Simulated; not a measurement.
In doubt: masses and optical values from hybrid runs of this build are listed as unsure (in some of the runs), which bears on the screening that GW takes from such a start.

System: SiC (P6_3mc).

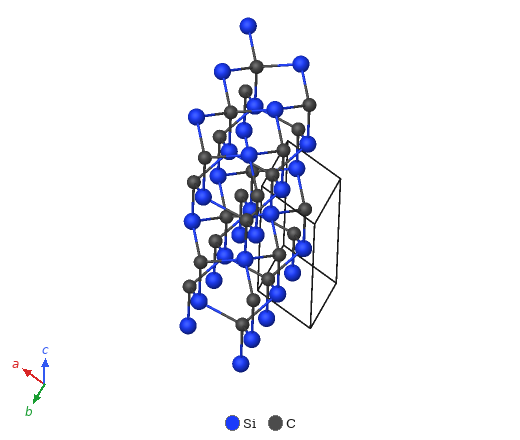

The structure (silicon blue, carbon dark grey). 2×3×2 cells are drawn. Some periodic images of atoms are drawn too.

It takes space group P6_3mc (No. 186, hexagonal). Conventional cell: a = 3.074 Å, b = 3.074 Å, c = 5.045 Å, α = 90.00°, β = 90.00°, γ = 120.00°. Si has 4 C at 1.88 to 1.90 Å nearest. Nearest to C lie 4 Si at 1.88 to 1.90 Å. Farther neighbours are not listed.

```xyz
4
Lattice="3.0735 0.0000 0.0000 -1.5368 2.6617 0.0000 0.0000 0.0000 5.0452" Properties=species:S:1:pos:R:3 pbc="T T T"
Si    0.0000    1.7745    2.5206
Si    1.5368    0.8872    5.0432
C     0.0000    1.7745    4.4166
C     1.5368    0.8872    1.8940
```

The cell and positions are those that the Materials Project relaxed with its own functionals (PBE, PBE+U or r2SCAN), kept fixed.

Gaps computed with an electronic-structure code without a self-energy: HSE06 3.16 eV, r2SCAN 2.65 eV and PBE0 3.88 eV.

Question: Estimate the G0W0@HSE06 gap with 6×6×4 mesh, 123 empty bands, screening to 120 eV, PAW set soft_1 files.

About 3.37 eV: on its mesh the run moves the gap from 3.16 eV by +0.22 eV. Among the scalar-relativistic levels given, HSE06 is nearest (−0.21 eV). Bands and cutoff are finite, so the gap is not at the basis limit. The miss can reach some tenths of an eV and take either sign; the mesh is an error of its own.

Measured cost of this study's runs, whether or not they are used above (SiC, 4 atoms), all on 1 × NVIDIA H100 80GB HBM3 (shared by up to 6 runs) with 3 threads of AMD EPYC 7R13 (Zen 3), shared host:

| run | level | k-mesh | cutoff | empty bands | screening cutoff | frequencies | wall time |
| --- | --- | --- | --- | --- | --- | --- | --- |
| SCF and bands | HSE06 | 6×6×4 | 420 eV | – | – | – | 13 s |
| SCF and bands | r2SCAN | 12×12×6 | 500 eV | – | – | – | 5.9 s |
| G0W0 | HSE06 | 6×6×4 | 420 eV | 123 | 120 eV | contour deformation | 28 s |
| SCF and bands | PBE0 | 6×6×4 | 420 eV | – | – | – | 17 s |

[Paths, hosts, dates, memory and timing lines, banners, echoed tables and standing remarks are left out of the program output.]

[Logs are printed without paths, hosts, clocks, repeated set-up lines and the standing remarks that a program may print on its own settings, such as how far it seeks lower states.]

[Runs of the session that timed out or met a known fault of the program may be left out.]

[Cells called generated may have been cut or substituted from an entry of the Crystallography Open Database or the Materials Project.]

[Hosts, paths, dates, database ids (printed as entryN), source tags and the programs' standing remarks are cut or masked in the printed files.]
